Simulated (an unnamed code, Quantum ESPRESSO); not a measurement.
# The valence band of LaB6 as photoemission sees it, part 7 of 8

What would valence photoemission of LaB6 look like, and what sets its shape?

The unnamed code and Quantum ESPRESSO 7.5; DFT, PBEsol, plane-wave PAW, default files, scalar-relativistic (the session's first sound run).

So far. Step 4 (With a Hubbard U): Of the bands kept, 2 cross the Fermi level on this path. Step 7 (Quantum ESPRESSO: self-consistent run): The run ends at a pressure of -3.66 GPa, with forces up to 0.63 eV/Å.

## Step 10: Quantum ESPRESSO: bands

Level of this step: DFT, PBEsol, plane waves, ultrasoft GBRV pseudopotentials, scalar-relativistic (Quantum ESPRESSO).

The bands are solved at chosen points on the fixed potential.

Input file bands.in:

```
&control
  calculation = 'bands'
  prefix = 'pes'
  outdir = './tmp'
  pseudo_dir = './pp'
  verbosity = 'high'
/
&system
  ibrav = 0
  nat = 7
  ntyp = 2
  ecutwfc = 40.0
  ecutrho = 200.0
  occupations = 'smearing'
  nbnd = 33
  smearing = 'fd'
  degauss = 0.00367
/
&electrons
  conv_thr = 7e-09
  mixing_beta = 0.5
  electron_maxstep = 120
  diago_full_acc = .true.
/
ATOMIC_SPECIES
La 138.9055 la_pbesol_v1.uspp.F.UPF
B 10.8100 b_pbesol_v1.4.uspp.F.UPF
CELL_PARAMETERS angstrom
 4.157000000 0.000000000 0.000000000
 0.000000000 4.157000000 0.000000000
 0.000000000 0.000000000 4.157000000
ATOMIC_POSITIONS crystal
La 0.000000000 0.000000000 0.000000000
B 0.500000000 0.500000000 0.802500000
B 0.500000000 0.500000000 0.197500000
B 0.500000000 0.802500000 0.500000000
B 0.802500000 0.500000000 0.500000000
B 0.500000000 0.197500000 0.500000000
B 0.197500000 0.500000000 0.500000000
K_POINTS crystal
92
 0.00000000 0.00000000 0.00000000 1
 0.00000000 0.03333333 0.00000000 1
 0.00000000 0.06666667 0.00000000 1
 0.00000000 0.10000000 0.00000000 1
 0.00000000 0.13333333 0.00000000 1
 0.00000000 0.16666667 0.00000000 1
 ! [... 84 more points ...]
 0.50000000 0.50000000 0.03333333 1
 0.50000000 0.50000000 0.00000000 1
```

The run is started by

```
$ OMP_NUM_THREADS=1 mpirun -n 2 pw.x -nk 2 -in bands.in > bands.out
```

Output:

```text
[banner, memory and clock lines left out]
Program PWSCF v.7.5 starts

          URL

     Atomic positions and unit cell read from directory:
     ./tmp/pes.save/

     Message from routine setup:
     using ibrav=0 with symmetry is DISCOURAGED, use correct ibrav instead

     G-vector sticks info

     bravais-lattice index     =            0
     lattice parameter (alat)  =       7.8556  a.u.
     unit-cell volume          =     484.7710 (a.u.)^3
     number of atoms/cell      =            7
     number of atomic types    =            2
     number of electrons       =        29.00
     number of Kohn-Sham states=           33
     kinetic-energy cutoff     =      40.0000  Ry
     charge density cutoff     =     200.0000  Ry
     Exchange-correlation= SLA  PW   PSX  PSC
                           (   1   4  10   8   0   0   0)

     celldm(1)=   7.855592  celldm(2)=   0.000000  celldm(3)=   0.000000
     celldm(4)=   0.000000  celldm(5)=   0.000000  celldm(6)=   0.000000

     crystal axes: (cart. coord. in units of alat)
               a(1) = (   1.000000   0.000000   0.000000 )
               a(2) = (   0.000000   1.000000   0.000000 )
               a(3) = (   0.000000   0.000000   1.000000 )

     reciprocal axes: (cart. coord. in units 2 pi/alat)
               b(1) = (  1.000000  0.000000  0.000000 )
               b(2) = (  0.000000  1.000000  0.000000 )
               b(3) = (  0.000000  0.000000  1.000000 )

     PseudoPot. # 1 for La read from file:
     ./pp/la_pbesol_v1.uspp.F.UPF
     Pseudo is Ultrasoft + core correction, Zval = 11.0
     Generated by new atomic code, or converted to UPF format
     Using radial grid of  995 points,  8 beta functions with:
                l(1) =   0
                l(2) =   0
                l(3) =   1
                l(4) =   1
                l(5) =   2
                l(6) =   2
                l(7) =   3
                l(8) =   3
     Q(r) pseudized with  8 coefficients,  rinner =    1.700   1.700   1.700
                                                       1.700   1.700   1.700
                                                       1.700

     PseudoPot. # 2 for B  read from file:
     ./pp/b_pbesol_v1.4.uspp.F.UPF
     Pseudo is Ultrasoft + core correction, Zval =  3.0
     Generated by new atomic code, or converted to UPF format
     Using radial grid of  781 points,  4 beta functions with:
                l(1) =   0
                l(2) =   0
                l(3) =   1
                l(4) =   1
     Q(r) pseudized with  8 coefficients,  rinner =    1.100   1.100   1.100

     atomic species   valence    mass     pseudopotential
     La               11.00   138.90550     La( 1.00)
     B                 3.00    10.81000     B ( 1.00)

     48 Sym. Ops., with inversion, found

                                    s                        frac. trans.

      isym =  1     identity

 cryst.   s( 1) = (     1          0          0      )
                  (     0          1          0      )
                  (     0          0          1      )

 cart.    s( 1) = (  1.0000000  0.0000000  0.0000000 )
                  (  0.0000000  1.0000000  0.0000000 )
                  (  0.0000000  0.0000000  1.0000000 )

      isym =  2     180 deg rotation - cart. axis [0,0,1]

 cryst.   s( 2) = (    -1          0          0      )
                  (     0         -1          0      )
                  (     0          0          1      )

 cart.    s( 2) = ( -1.0000000  0.0000000  0.0000000 )
                  (  0.0000000 -1.0000000  0.0000000 )
                  (  0.0000000  0.0000000  1.0000000 )

      isym =  3     180 deg rotation - cart. axis [0,1,0]

 cryst.   s( 3) = (    -1          0          0      )
                  (     0          1          0      )
                  (     0          0         -1      )

 cart.    s( 3) = ( -1.0000000  0.0000000  0.0000000 )
                  (  0.0000000  1.0000000  0.0000000 )
                  (  0.0000000  0.0000000 -1.0000000 )

      isym =  4     180 deg rotation - cart. axis [1,0,0]

 cryst.   s( 4) = (     1          0          0      )
                  (     0         -1          0      )
                  (     0          0         -1      )

 cart.    s( 4) = (  1.0000000  0.0000000  0.0000000 )
                  (  0.0000000 -1.0000000  0.0000000 )
                  (  0.0000000  0.0000000 -1.0000000 )

      isym =  5     180 deg rotation - cart. axis [1,1,0]

 cryst.   s( 5) = (     0          1          0      )
[...]
cart.    s( 5) = (  0.0000000  1.0000000  0.0000000 )
[...]
isym =  6     180 deg rotation - cart. axis [1,-1,0]

 cryst.   s( 6) = (     0         -1          0      )
[...]
cart.    s( 6) = (  0.0000000 -1.0000000  0.0000000 )
[...]
isym =  7      90 deg rotation - cart. axis [0,0,-1]

 cryst.   s( 7) = (     0         -1          0      )
[...]
cart.    s( 7) = (  0.0000000  1.0000000  0.0000000 )
[...]
isym =  8      90 deg rotation - cart. axis [0,0,1]

 cryst.   s( 8) = (     0          1          0      )
[...]
cart.    s( 8) = (  0.0000000 -1.0000000  0.0000000 )
[...]
isym =  9     180 deg rotation - cart. axis [1,0,1]

 cryst.   s( 9) = (     0          0          1      )
[...]
cart.    s( 9) = (  0.0000000  0.0000000  1.0000000 )
[...]
isym = 10     180 deg rotation - cart. axis [-1,0,1]

 cryst.   s(10) = (     0          0         -1      )
[...]
cart.    s(10) = (  0.0000000  0.0000000 -1.0000000 )
[...]
isym = 11      90 deg rotation - cart. axis [0,1,0]

 cryst.   s(11) = (     0          0         -1      )
[...]
cart.    s(11) = (  0.0000000  0.0000000  1.0000000 )
[...]
isym = 12      90 deg rotation - cart. axis [0,-1,0]

 cryst.   s(12) = (     0          0          1      )
[...]
cart.    s(12) = (  0.0000000  0.0000000 -1.0000000 )
[...]
isym = 13     180 deg rotation - cart. axis [0,1,1]

 cryst.   s(13) = (    -1          0          0      )
[...]
cart.    s(13) = ( -1.0000000  0.0000000  0.0000000 )
[...]
isym = 14     180 deg rotation - cart. axis [0,1,-1]

 cryst.   s(14) = (    -1          0          0      )
[...]
cart.    s(14) = ( -1.0000000  0.0000000  0.0000000 )
[...]
isym = 15      90 deg rotation - cart. axis [-1,0,0]

 cryst.   s(15) = (     1          0          0      )
[...]
k(    8) = (   0.0000000   0.2333333   0.0000000), wk =   0.0217391
        k(    9) = (   0.0000000   0.2666667   0.0000000), wk =   0.0217391
        k(   10) = (   0.0000000   0.3000000   0.0000000), wk =   0.0217391
        k(   11) = (   0.0000000   0.3333333   0.0000000), wk =   0.0217391
        k(   12) = (   0.0000000   0.3666667   0.0000000), wk =   0.0217391
        k(   13) = (   0.0000000   0.4000000   0.0000000), wk =   0.0217391
        k(   14) = (   0.0000000   0.4333333   0.0000000), wk =   0.0217391
        k(   15) = (   0.0000000   0.4666667   0.0000000), wk =   0.0217391
        k(   16) = (   0.0000000   0.5000000   0.0000000), wk =   0.0217391
[...]
cryst. coord.
[...]
k(   85) = (   0.5000000   0.5000000   0.2333333), wk =   0.0217391
        k(   86) = (   0.5000000   0.5000000   0.2000000), wk =   0.0217391
        k(   87) = (   0.5000000   0.5000000   0.1666667), wk =   0.0217391
        k(   88) = (   0.5000000   0.5000000   0.1333333), wk =   0.0217391
        k(   89) = (   0.5000000   0.5000000   0.1000000), wk =   0.0217391
        k(   90) = (   0.5000000   0.5000000   0.0666667), wk =   0.0217391
        k(   91) = (   0.5000000   0.5000000   0.0333333), wk =   0.0217391
        k(   92) = (   0.5000000   0.5000000   0.0000000), wk =   0.0217391

     Dense  grid:    23031 G-vectors     FFT dimensions: (  36,  36,  36)

     Smooth grid:    16663 G-vectors     FFT dimensions: (  32,  32,  32)

     Check: negative core charge=   -0.000001

     The potential is recalculated from file :
     ./tmp/pes.save/charge-density

     negative rho (up, down):  4.894E-02 0.000E+00
     Starting wfcs are   44 randomized atomic wfcs

     Band Structure Calculation
     Davidson diagonalization with overlap

     Computing kpt #:     1  of    46 on this pool

     Computing kpt #:     2  of    46 on this pool

     Computing kpt #:     3  of    46 on this pool

     Computing kpt #:     4  of    46 on this pool

     Computing kpt #:     5  of    46 on this pool

     Computing kpt #:     6  of    46 on this pool

     Computing kpt #:     7  of    46 on this pool

     Computing kpt #:     8  of    46 on this pool

     Computing kpt #:     9  of    46 on this pool

     Computing kpt #:    10  of    46 on this pool

     Computing kpt #:    11  of    46 on this pool

     Computing kpt #:    12  of    46 on this pool

     Computing kpt #:    13  of    46 on this pool

     Computing kpt #:    14  of    46 on this pool

     Computing kpt #:    15  of    46 on this pool

     Computing kpt #:    16  of    46 on this pool

[...]
Computing kpt #:    39  of    46 on this pool

     Computing kpt #:    40  of    46 on this pool

     Computing kpt #:    41  of    46 on this pool

     Computing kpt #:    42  of    46 on this pool

     Computing kpt #:    43  of    46 on this pool

     Computing kpt #:    44  of    46 on this pool

     Computing kpt #:    45  of    46 on this pool

     Computing kpt #:    46  of    46 on this pool

     ethr =  2.41E-11,  avg # of iterations = 35.6

     End of band structure calculation

          k = 0.0000 0.0000 0.0000 (  2103 PWs)   bands (ev):

   -20.9983  -4.6635  -4.6635  -4.6635  -3.2490   4.2436   4.6852   4.6852
     4.6852   5.1126   5.1126  10.3493  10.3493  10.3493  12.3276  12.3276
    12.3276  13.5575  13.5575  14.1513  14.3412  14.3412  14.3412  15.3909
    15.3909  15.3909  16.3611  16.3611  16.3611  18.2835  18.9613  18.9613
    18.9613

          k = 0.0000 0.0333 0.0000 (  2103 PWs)   bands (ev):

   -20.9980  -4.6760  -4.6626  -4.6626  -3.2357   4.1464   4.6664   4.6845
     4.6845   5.1172   5.2447  10.3074  10.3074  10.3532  12.2484  12.3758
    12.3758  13.5649  13.6191  14.1522  14.3423  14.3423  14.3457  15.3917
    15.3917  15.4187  16.3292  16.3292  16.3438  18.1741  19.0210  19.0210
    19.0787

          k = 0.0000 0.0667 0.0000 (  2079 PWs)   bands (ev):

   -20.9973  -4.7119  -4.6600  -4.6600  -3.1974   3.9210   4.6663   4.6827
     4.6827   5.1307   5.5185  10.1945  10.1945  10.3648  12.0513  12.5066
    12.5066  13.5862  13.7611  14.1549  14.3457  14.3457  14.3598  15.3895
    15.3895  15.5039  16.2503  16.2503  16.2928  17.9532  19.1888  19.1888
    19.3231

          k = 0.0000 0.1000 0.0000 (  2072 PWs)   bands (ev):

   -20.9960  -4.7666  -4.6558  -4.6558  -3.1383   3.6525   4.6795   4.6795
     4.6945   5.1529   5.8374  10.0372  10.0372  10.3838  11.7973  12.6893
    12.6893  13.6189  13.9186  14.1595  14.3514  14.3514  14.3850  15.3688
    15.3688  15.6501  16.1680  16.1680  16.2110  17.7116  19.4391  19.4391
    19.6022

          k = 0.0000 0.1333 0.0000 (  2052 PWs)   bands (ev):

[...]
19.8865

          k = 0.0000 0.1667 0.0000 (  2052 PWs)   bands (ev):

[...]
20.1613

          k = 0.0000 0.2000 0.0000 (  2048 PWs)   bands (ev):

[...]
20.4534

          k = 0.0000 0.2333 0.0000 (  2060 PWs)   bands (ev):

[...]
20.8235

          k = 0.0000 0.2667 0.0000 (  2052 PWs)   bands (ev):

[...]
21.1853

          k = 0.0000 0.3000 0.0000 (  2052 PWs)   bands (ev):

[...]
21.5210

          k = 0.0000 0.3333 0.0000 (  2056 PWs)   bands (ev):

[...]
21.8082

          k = 0.0000 0.3667 0.0000 (  2060 PWs)   bands (ev):

[...]
22.0214

          k = 0.0000 0.4000 0.0000 (  2056 PWs)   bands (ev):

[...]
22.1425

          k = 0.0000 0.4333 0.0000 (  2064 PWs)   bands (ev):

[...]
22.1790

          k = 0.0000 0.4667 0.0000 (  2076 PWs)   bands (ev):

[...]
22.1690

          k = 0.0000 0.5000 0.0000 (  2088 PWs)   bands (ev):

[...]
21.0789

          k = 0.4333 0.4333 0.0000 (  2078 PWs)   bands (ev):

[...]
20.7922

          k = 0.4000 0.4000 0.0000 (  2087 PWs)   bands (ev):

[...]
20.4907

          k = 0.3667 0.3667 0.0000 (  2077 PWs)   bands (ev):

[...]
20.3219

          k = 0.3333 0.3333 0.0000 (  2055 PWs)   bands (ev):

[...]
20.4575

          k = 0.3000 0.3000 0.0000 (  2061 PWs)   bands (ev):

[...]
20.7509

          k = 0.2667 0.2667 0.0000 (  2067 PWs)   bands (ev):

[...]
21.1326

          k = 0.2333 0.2333 0.0000 (  2067 PWs)   bands (ev):

   -20.9767  -5.0577  -4.8625  -4.5936  -2.6112   2.5931   3.3275   4.7694
     5.1196   7.1242   7.4906   8.1269   8.6837   9.9219  11.9965  12.1927
    14.0242  14.1114  14.2654  14.3301  14.4597  14.4971  14.7185  14.8977
    15.0035  16.0881  16.5543  17.3953  17.6849  18.4819  18.5187  21.0388
    21.4211

          k = 0.2000 0.2000 0.0000 (  2077 PWs)   bands (ev):

   -20.9816  -5.0075  -4.8179  -4.6092  -2.6963   2.7527   3.4772   4.7245
     5.0935   6.7753   7.1036   8.5222   8.9359  10.1564  11.9757  12.1847
    13.8548  14.0708  14.2420  14.3041  14.4526  14.4966  14.6614  14.8402
    14.9979  15.8300  16.2354  17.1255  17.5760  18.0418  18.6425  20.7462
[... further rows ...]
```

Electronic bands along the path, in eV, zero at the Fermi level; # counts the bands kept:

```
    point     #6     #7     #8     #9    #10   #11   #12   #13
        Γ  -6.92  -1.68  -1.68  -1.68   0.30  0.30  0.30  1.53
        X  -3.32  -3.32  -3.11  -2.47  -1.26  1.62  1.62  1.73
        M  -4.34  -4.34  -2.79  -2.79   1.18  1.18  2.24  2.27
        Γ  -6.92  -1.68  -1.68  -1.68   0.30  0.30  0.30  1.53
        R  -4.61  -2.27  -2.27  -2.27   1.75  2.03  2.03  2.03
        X  -3.32  -3.32  -3.11  -2.47  -1.26  1.62  1.62  1.73
jump to R  -4.61  -2.27  -2.27  -2.27   1.75  2.03  2.03  2.03
        M  -4.34  -4.34  -2.79  -2.79   1.18  1.18  2.24  2.27
```

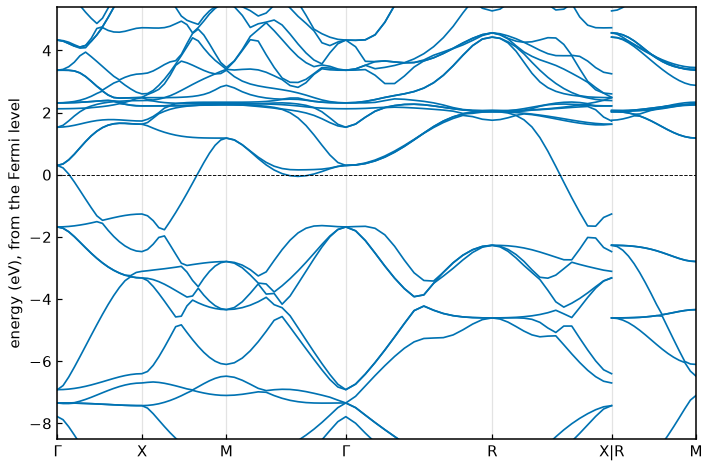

Electronic bands along the path.

Of the bands kept, 1 crosses the Fermi level on this path.

[end of part 7 of 8]

[Logs are printed without paths, hosts, clocks, repeated set-up lines and the standing remarks that a program may print on its own settings, such as how far it seeks lower states.]

[Hosts, paths, dates, database ids (printed as entryN), source tags and the programs' standing remarks are cut or masked in the printed files.]

[Maps of the electrostatic potential energy from the unnamed code leave out the sawtooth potential of an applied field or a dipole correction, so their vacuum need not be flat; work functions include it.]

[Peak lists hold at most the 14 tallest peaks of each spectrum; further lines can be left out.]
